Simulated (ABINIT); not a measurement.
**BaTe (Fm-3m): G0W0 in ABINIT against the plane-wave cutoff**

Aim: move the plane-wave cutoff of a G0W0 run on BaTe (Fm-3m) over a wide range.

Calculated with ABINIT 10.8.3; PBE and many-body steps on it, plane waves.

The database entry behind the starting cell differs from later determinations by our own check (about 0.2 % short), so it need not match the best structure at ambient conditions.

### 1. The structure

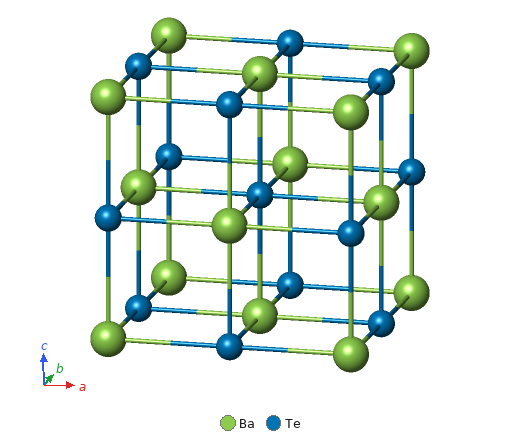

The cell as given, slightly off an axis (barium green, tellurium blue). This picture shows the conventional cell, with its axes. Some periodic images of atoms are drawn too.

The cell and positions come from the Crystallography Open Database and are kept as given unless a step says otherwise. Spin-orbit coupling is left out unless a step names it.

### 2. Empty states on the mesh, 2×2×2 mesh, 165 bands

This step: ABINIT 10.8.3; DFT, PBE, plane waves, norm-conserving pseudopotentials.

The sums over transitions need many empty states on a uniform mesh; this step solves for them.

run.abi reads:

```
acell 3*1.0 Angstrom
rprim 
  -0.000000000000 3.493000000000 3.493000000000
  3.493000000000 -0.000000000000 3.493000000000
  3.493000000000 3.493000000000 -0.000000000000
ntypat 2
znucl 56 52
natom 2
typat 1 2
xred 
  0.000000000000 0.000000000000 0.000000000000
  0.500000000000 0.500000000000 0.500000000000
pp_dirpath "pseudos"
pseudos "Ba.upf, Te.upf"
ecut 34
ngkpt 2 2 2
nshiftk 1
shiftk 0 0 0
kptopt 1
chksymbreak 0
iscf -2
irdden 1
istwfk *1
nband 165
nbdbuf 14
tolwfr 1e-09
nstep 60
prtvol 0
indata_prefix "in"
outdata_prefix "out"
tmpdata_prefix "tmp"
```

Run with:

```bash
> OMP_NUM_THREADS=1 mpirun -n 4 abinit run.abi > log
```

Numbers of over 12 decimals in the logs are rounded to 6 here.

Log:

```text
.Version 10.8.3 of ABINIT. v10.8.2 released Aug 2026.

 Symmetries : space group Fm -3 m (#225); Bravais cF (face-center cubic)
[... echo of the input left out ...]
== DATASET  1 ==================================================================
-   mpi_nproc: 4, omp_nthreads: 1 (-1 if OMP is not activated)
-    --> not optimal distribution: autoparal keyword recommended in input file <--

--- !DatasetInfo
iteration_state: {dtset: 1, }
dimensions: {natom: 2, nkpt: 3, mband: 165, nsppol: 1, nspinor: 1, nspden: 1, mpw: 5577, }
cutoff_energies: {ecut:  34.0, pawecutdg:  -1.0, }
[...]
2.69094    2.69112    2.69112    2.70736    2.71669    2.71669    2.71669    2.77439
   2.77439    2.77439    2.83749    2.85781    2.85781    2.85781    2.87756    2.87756
   2.87756    2.92362    2.92363    2.92720    2.95408
 prteigrs : prtvol=0 or 1, do not print more k-points.

== END DATASET(S) ==============================================================
================================================================================

 -outvars: echo values of variables after computation  --------
            nband         165
             nkpt           3
          spgroup         225
 [... the other variables as echoed above ...]

 Calculation completed.
```

Elapsed: 57 s, on 4 MPI ranks of Arm Neoverse N1, shared host; peak memory 0.34 GiB; 3.8 min of CPU time.

This step gave:

```yaml
gap: 1.541 eV
k_of_the_valence_top: 0, 0, 0
k_of_the_conduction_bottom: 0.5, 0.5, 0
least_direct_gap: 1.914 eV
k_points_computed: 3
lowest_point_of_the_top_converged_band_above_the_valence_top: 70.2889 eV
```

On this mesh the gap is 1.541 eV.

The density comes from a self-consistent run that is not shown.

### 3. Empty states on the mesh, 2×2×2 mesh, 52 bands

run.abi: that of step 2 with these lines changed.

```diff
@@ -14,3 +14,3 @@
 pseudos "Ba.upf, Te.upf"
-ecut 34
+ecut 20
 ngkpt 2 2 2
@@ -23,4 +23,4 @@
 istwfk *1
-nband 165
-nbdbuf 14
+nband 52
+nbdbuf 4
 tolwfr 1e-09
```

Log:

```text
.Version 10.8.3 of ABINIT. v10.8.2 released Aug 2026.

 Symmetries : space group Fm -3 m (#225); Bravais cF (face-center cubic)
[... echo of the input left out ...]
== DATASET  1 ==================================================================
-   mpi_nproc: 4, omp_nthreads: 1 (-1 if OMP is not activated)
-    --> not optimal distribution: autoparal keyword recommended in input file <--

--- !DatasetInfo
iteration_state: {dtset: 1, }
dimensions: {natom: 2, nkpt: 3, mband: 52, nsppol: 1, nspinor: 1, nspden: 1, mpw: 2452, }
cutoff_energies: {ecut:  20.0, pawecutdg:  -1.0, }
[...]
0.79744    0.79744    0.79744    0.87589    0.87589    0.99649    1.00101    1.00101
   1.00101    1.00255    1.00255    1.00255    1.02183    1.02183    1.02183    1.10699
   1.14118    1.14759    1.14759    1.14759
 prteigrs : prtvol=0 or 1, do not print more k-points.

== END DATASET(S) ==============================================================
================================================================================

 -outvars: echo values of variables after computation  --------
            nband          52
             nkpt           3
          spgroup         225
 [... the other variables as echoed above ...]

 Calculation completed.
```

The job ended after 8.3 s (4 MPI ranks; peak memory 0.25 GiB).

This step gave:

```
gap                                                           : 1.584 eV
k of the valence top                                          : 0, 0, 0
k of the conduction bottom                                    : 0.5, 0.5, 0
least direct gap                                              : 1.954 eV
k points computed                                             : 3
lowest point of the top converged band, above the valence top : 26.48 eV
```

On this mesh the gap is 1.584 eV.

### 4. Empty states on the mesh, 2×2×2 mesh, 52 bands

run.abi: that of step 3 with these lines changed.

```diff
@@ -14,3 +14,3 @@
 pseudos "Ba.upf, Te.upf"
-ecut 20
+ecut 27
 ngkpt 2 2 2
```

Log:

```text
.Version 10.8.3 of ABINIT. v10.8.2 released Aug 2026.

 Symmetries : space group Fm -3 m (#225); Bravais cF (face-center cubic)
[... echo of the input left out ...]
== DATASET  1 ==================================================================
-   mpi_nproc: 4, omp_nthreads: 1 (-1 if OMP is not activated)
-    --> not optimal distribution: autoparal keyword recommended in input file <--

--- !DatasetInfo
iteration_state: {dtset: 1, }
dimensions: {natom: 2, nkpt: 3, mband: 52, nsppol: 1, nspinor: 1, nspden: 1, mpw: 3892, }
cutoff_energies: {ecut:  27.0, pawecutdg:  -1.0, }
[...]
0.79793    0.79793    0.79793    0.86725    0.86725    0.99355    0.99355    0.99355
   0.99580    1.00029    1.00029    1.00029    1.02065    1.02065    1.02065    1.10845
   1.14001    1.14624    1.14624    1.14624
 prteigrs : prtvol=0 or 1, do not print more k-points.

== END DATASET(S) ==============================================================
================================================================================

 -outvars: echo values of variables after computation  --------
            nband          52
             nkpt           3
          spgroup         225
 [... the other variables as echoed above ...]

 Calculation completed.
```

Elapsed: 11 s, on 4 MPI ranks; peak memory 0.26 GiB; 45 s of CPU time.

This step gave:

* gap: 1.544 eV
* k of the valence top: 0, 0, 0
* k of the conduction bottom: 0.5, 0.5, 0
* least direct gap: 1.917 eV
* k points computed: 3
* lowest point of the top converged band, above the valence top: 26.53 eV

On this mesh the gap is 1.544 eV.

### 5. Empty states on the mesh, 2×2×2 mesh, 52 bands

run.abi: that of step 4 with these lines changed.

```diff
@@ -14,3 +14,3 @@
 pseudos "Ba.upf, Te.upf"
-ecut 27
+ecut 42
 ngkpt 2 2 2
```

Log:

```text
.Version 10.8.3 of ABINIT. v10.8.2 released Aug 2026.

 Symmetries : space group Fm -3 m (#225); Bravais cF (face-center cubic)
[... echo of the input left out ...]
== DATASET  1 ==================================================================
-   mpi_nproc: 4, omp_nthreads: 1 (-1 if OMP is not activated)
-    --> not optimal distribution: autoparal keyword recommended in input file <--

--- !DatasetInfo
iteration_state: {dtset: 1, }
dimensions: {natom: 2, nkpt: 3, mband: 52, nsppol: 1, nspinor: 1, nspden: 1, mpw: 7498, }
cutoff_energies: {ecut:  42.0, pawecutdg:  -1.0, }
[...]
0.79795    0.79795    0.79795    0.86658    0.86658    0.99266    0.99266    0.99266
   0.99575    1.00023    1.00023    1.00023    1.02058    1.02058    1.02058    1.10844
   1.13993    1.14615    1.14615    1.14615
 prteigrs : prtvol=0 or 1, do not print more k-points.

== END DATASET(S) ==============================================================
================================================================================

 -outvars: echo values of variables after computation  --------
            nband          52
             nkpt           3
          spgroup         225
 [... the other variables as echoed above ...]

 Calculation completed.
```

Elapsed: 20 s, on 4 MPI ranks; peak memory 0.33 GiB.

This step gave:

```
gap                                                           : 1.541 eV
k of the valence top                                          : 0, 0, 0
k of the conduction bottom                                    : 0.5, 0.5, 0
least direct gap                                              : 1.914 eV
k points computed                                             : 3
lowest point of the top converged band, above the valence top : 26.53 eV
```

On this mesh the gap is 1.541 eV.

### 6. Screening, 2×2×2 mesh, 48 bands, screening to 106.1 eV

The RPA dielectric matrix is built and inverted for each q.

This step: RPA screening on PBE, plane waves, norm-conserving pseudopotentials.

run.abi: that of step 5 with these lines changed.

```diff
@@ -14,3 +14,3 @@
 pseudos "Ba.upf, Te.upf"
-ecut 42
+ecut 20
 ngkpt 2 2 2
@@ -20,10 +20,11 @@
 chksymbreak 0
-iscf -2
-irdden 1
 istwfk *1
-nband 52
-nbdbuf 4
-tolwfr 1e-09
-nstep 60
-prtvol 0
+occopt 1
+irdwfk 1
+optdriver 3
+nband 48
+ecuteps 3.9
+inclvkb 2
+awtr 1
+symchi 1
 indata_prefix "in"
```

Log:

```text
.Version 10.8.3 of ABINIT. v10.8.2 released Aug 2026.

 Symmetries : space group Fm -3 m (#225); Bravais cF (face-center cubic)
[... echo of the input left out ...]
== DATASET  1 ==================================================================
-   mpi_nproc: 4, omp_nthreads: 1 (-1 if OMP is not activated)

--- !DatasetInfo
iteration_state: {dtset: 1, }
dimensions: {natom: 2, nkpt: 3, mband: 48, nsppol: 1, nspinor: 1, nspden: 1, mpw: 2452, }
cutoff_energies: {ecut:  20.0, pawecutdg:  -1.0, }
electrons: {nelect:   2.60000000E+01, charge:   0.00000000E+00, occopt:   1.00000000E+00, tsmear:   1.00000000E-02, }

 SCREENING: Calculation of the susceptibility and dielectric matrices

 Based on a program developped by R.W. Godby, V. Olevano, G. Onida, and L. Reining.
 Incorporated in ABINIT by V. Olevano, G.-M. Rignanese, and M. Torrent.
.Using double precision arithmetic ; gwpc =  8

[... cell and pseudopotentials left out ...]
--------------------------------------------------------------------------------

 ==== K-mesh for the wavefunctions ====
 Number of points in the irreducible wedge :     3
[... list of points left out ...]
 Together with 48 symmetry operations and time-reversal symmetry
 yields     8 points in the full Brillouin Zone.

 ==== Q-mesh for the screening function ====
 Number of points in the irreducible wedge :     3
[... list of points left out ...]
 Together with 48 symmetry operations and time-reversal symmetry
 yields     8 points in the full Brillouin Zone.

 setmesh: FFT mesh size selected  =    27x   27x   27
          total number of points  =        19683

 vcoul_init : cutoff-mode = AUXILIARY_FUNCTION
 q-points for optical limit:   1
     1)      0.000010    0.000020    0.000030

- screening: taking advantage of time-reversal symmetry
- Maximum band index for partially occupied states nbvw = 13
- Remaining bands to be divided among processors   nbcw = 35
- Number of bands treated by each node ~8

 Number of electrons calculated from density =   26.0000; Expected =   26.0000
 average of density, n =  0.045201
 r_s =    1.7415
 omega_plasma =   20.5084 [eV]

 calculating chi0 at frequencies [eV] :
  1    0.000000E+00    0.000000E+00
  2    0.000000E+00    2.050837E+01

--------------------------------------------------------------------------------
  q-point number  1        q = ( 0.000000, 0.000000, 0.000000) [r.l.u.]
--------------------------------------------------------------------------------
[... chi0 elements left out ...]
 For q-point:  0.000010 0.000020 0.000030
  dielectric constant =  11.5294
  dielectric constant without local fields =  13.8274

  Average fulfillment of the sum rule on Im[epsilon] for q-point    1 :     46.25  [%]
[... wings left out ...]
  q-point number  2        q = ( 0.500000, 0.000000, 0.000000) [r.l.u.]
--------------------------------------------------------------------------------
[... chi0 elements left out ...]
  Average fulfillment of the sum rule on Im[epsilon] for q-point    2 :     57.01  [%]

 [... 1 further q-points ...]
```

Run time: 4.9 s. Hardware: 4 MPI ranks; peak memory 0.21 GiB; 19 s of CPU time.

Numbers from this step:

- ε∞ with local fields, on this mesh, along the program's q direction: 11.53
- the same without local fields: 13.83
- plasma frequency: 20.51 eV
- plane waves in the screening matrix: 181

Local fields lower ε∞ by 17 %. On a Γ-centred mesh this coarse the value itself is usually too large, while a short band sum pulls it down.

### 7. 20 Ha

This step: G0W0 on PBE, plane waves, norm-conserving pseudopotentials.

run.abi: that of step 6 with these lines changed.

```diff
@@ -23,8 +23,17 @@
 irdwfk 1
-optdriver 3
+optdriver 4
 nband 48
+gwcalctyp 0
+ecutsigx 20
+symsigma 1
+nkptgw 2
+kptgw 
+  0.0000000000 0.0000000000 0.0000000000
+  0.5000000000 0.5000000000 0.0000000000
+bdgw 
+  11 17
+  12 15
 ecuteps 3.9
-inclvkb 2
-awtr 1
-symchi 1
+irdscr 1
+ppmodel 1
 indata_prefix "in"
```

Log:

```text
.Version 10.8.3 of ABINIT. v10.8.2 released Aug 2026.

 Symmetries : space group Fm -3 m (#225); Bravais cF (face-center cubic)
[... echo of the input left out ...]
== DATASET  1 ==================================================================
-   mpi_nproc: 4, omp_nthreads: 1 (-1 if OMP is not activated)

--- !DatasetInfo
iteration_state: {dtset: 1, }
dimensions: {natom: 2, nkpt: 3, mband: 48, nsppol: 1, nspinor: 1, nspden: 1, mpw: 2452, }
cutoff_energies: {ecut:  20.0, pawecutdg:  -1.0, }
electrons: {nelect:   2.60000000E+01, charge:   0.00000000E+00, occopt:   1.00000000E+00, tsmear:   1.00000000E-02, }

 SIGMA: Calculation of the GW corrections

 Based on a program developped by R.W. Godby, V. Olevano, G. Onida, and L. Reining.
 Incorporated in ABINIT by V. Olevano, G.-M. Rignanese, and M. Torrent.
.Using double precision arithmetic ; gwpc =  8

[... cell and pseudopotentials left out ...]
--------------------------------------------------------------------------------

 ==== K-mesh for the wavefunctions ====
 Number of points in the irreducible wedge :     3
[... list of points left out ...]
 Together with 48 symmetry operations and time-reversal symmetry
 yields     8 points in the full Brillouin Zone.

 ==== Q-mesh for screening function ====
 Number of points in the irreducible wedge :     3
[... list of points left out ...]
 Together with 48 symmetry operations and time-reversal symmetry
 yields     8 points in the full Brillouin Zone.

 vcoul_init : cutoff-mode = AUXILIARY_FUNCTION
 q-points for optical limit:   1
     1)      0.000010    0.000020    0.000030
 setmesh: FFT mesh size selected  =    40x   40x   40
          total number of points  =        64000

 Number of electrons calculated from density =   26.0000; Expected =   26.0000
 average of density, n =  0.045201
 r_s =    1.7415
 omega_plasma =   20.5084 [eV]

 === KS Band Gaps ===
  >>>> For spin  1
   Minimum direct gap =   1.9537 [eV], located at k-point      :   0.5000  0.5000  0.0000
   Fundamental gap    =   1.5842 [eV], Top of valence bands at :   0.0000  0.0000  0.0000
                                       Bottom of conduction at :   0.5000  0.5000  0.0000
 SIGMA fundamental parameters:
 PLASMON POLE MODEL  1
 number of plane-waves for SigmaX                 2445
 number of plane-waves for SigmaC and W            181
 number of plane-waves for wavefunctions          2445
 number of bands                                    48
 number of independent spin polarizations            1
 number of spinorial components                      1
 number of k-points in IBZ                           3
 number of q-points in IBZ                           3
 number of symmetry operations                      48
 number of k-points in BZ                            8
 number of q-points in BZ                            8
 number of frequencies for dSigma/dE                 9
 frequency step for dSigma/dE [eV]                0.25
 number of omega for Sigma on real axis              0
 max omega for Sigma on real axis  [eV]           0.00
 zcut for avoiding poles [eV]                     0.10

 EPSILON^-1 parameters (SCR file):
 dimension of the eps^-1 matrix on file            181
 dimension of the eps^-1 matrix used               181
 number of plane-waves for wavefunctions          2445
 number of bands                                    48
 number of q-points in IBZ                           3
 number of frequencies                               2
 number of real frequencies                          1
 number of imag frequencies                          1

 matrix elements of self-energy operator (all in [eV])

 Perturbative Calculation

--- !SelfEnergy_ee
iteration_state: {dtset: 1, }
kpoint     : [   0.000,    0.000,    0.000, ]
spin       : 1
KS_gap     :    2.931
QP_gap     :    3.967
Delta_QP_KS:    1.036
data: !SigmaeeData |
     Band     E0 <VxcDFT>   SigX SigC(E0)      Z dSigC/dE  Sig(E)    E-E0       E
       11   3.639 -11.701 -14.679   2.359   0.803  -0.246 -12.198  -0.497   3.142
       12   3.639 -11.701 -14.679   2.359   0.803  -0.246 -12.198  -0.497   3.142
       13   3.639 -11.701 -14.679   2.359   0.803  -0.246 -12.198  -0.497   3.142
       14   6.570  -8.111  -4.161  -3.297   0.826  -0.211  -7.572   0.539   7.109
       15   6.643  -8.435  -4.025  -3.359   0.810  -0.235  -7.584   0.851   7.494
       16   6.643  -8.435  -4.025  -3.359   0.810  -0.235  -7.584   0.851   7.494
       17   6.643  -8.435  -4.025  -3.359   0.810  -0.235  -7.584   0.851   7.494

--- !SelfEnergy_ee
iteration_state: {dtset: 1, }
kpoint     : [   0.500,    0.500,    0.000, ]
spin       : 1
KS_gap     :    1.954
QP_gap     :    3.059
Delta_QP_KS:    1.106
data: !SigmaeeData |
     Band     E0 <VxcDFT>   SigX SigC(E0)      Z dSigC/dE  Sig(E)    E-E0       E
       12   3.269 -11.402 -14.346   2.312   0.800  -0.250 -11.908  -0.505   2.764
       13   3.269 -11.402 -14.346   2.312   0.800  -0.250 -11.908  -0.505   2.764
       14   5.223  -7.527  -3.617  -3.177   0.819  -0.220  -6.927   0.600   5.823
       15   8.176 -10.428  -5.529  -3.275   0.820  -0.219  -9.096   1.332   9.508

== END DATASET(S) ==============================================================
================================================================================

 -outvars: echo values of variables after computation  --------
           etotal      0.0000000000E+00
            nband          48
             nkpt           3
          spgroup         225
 [... the other variables as echoed above ...]

 Calculation completed.
```

The job ended after 5.3 s (4 MPI ranks; peak memory 0.23 GiB; 21 s of CPU time).

This step gave:

* G0W0 gap on the points computed: 2.681 eV
* starting gap on the mesh: 1.584 eV
* k of the valence top: 0, 0, 0
* k of the conduction bottom: 0.5, 0.5, 0
* Z at the valence top: 0.803
* Z at the conduction bottom: 0.819
* least direct G0W0 gap on the computed points: 3.059 eV

[end of part 1 of 2]

[Paths, hosts, dates, memory and timing lines, banners, echoed tables and standing remarks are left out of the program output.]

[Logs are printed without paths, hosts, clocks, repeated set-up lines and the standing remarks that a program may print on its own settings, such as how far it seeks lower states.]

[Runs of the session that timed out or met a known fault of the program may be left out.]

[Hosts, paths, dates, database ids (printed as entryN), source tags and the programs' standing remarks are cut or masked in the printed files.]

[G0W0 gaps are taken among the corrected bands and points alone; a level outside them can change the order at an edge.]

[Where the unnamed code stands beside ABINIT at settings called matched, ABINIT's density can come from a denser mesh and the files from another edition; pairs whose starting gaps differed by over 0.03 eV were left out, so agreement reads better than it is.]
